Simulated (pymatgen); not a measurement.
# Site occupancy in a powder pattern: V for P in LiPF₆

LiPF₆ (space group R3̄, No. 148), a = 4.803 Å and c = 12.461 Å (computed by DFT). Kinematic patterns for Cu Kα radiation (1.5418 Å), with 5 %, 30 % and 50 % of the P atoms replaced at random by V. Each pattern is scaled to its strongest line.

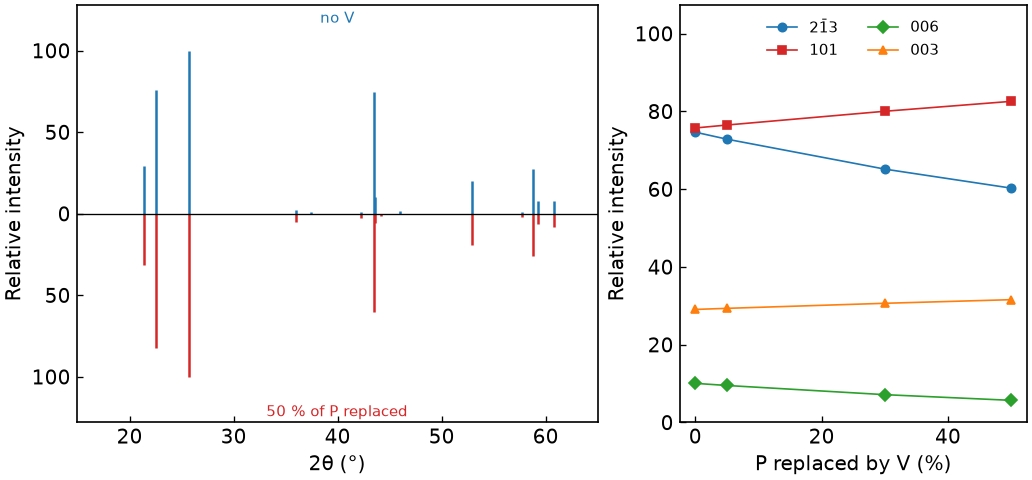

(21̄3) at 43.53° changes most, from 75 % of the strongest line to 60 %. V has 23 electrons, P 15, so the site scatters X-rays more strongly, and lines in which it adds to or cancels the other atoms grow or fade. The cell was kept fixed, so the lines stay where they are; in a real solid solution the lattice constants would change too and shift them. The structure is taken as given: this run doesn't tell whether it is the form that the compound takes at room conditions.

Wall times of the underlying runs (pymatgen, X-ray powder pattern, LiPF6): 4 runs, 1.2 s each, on 1 thread of Arm Neoverse V2, shared host.
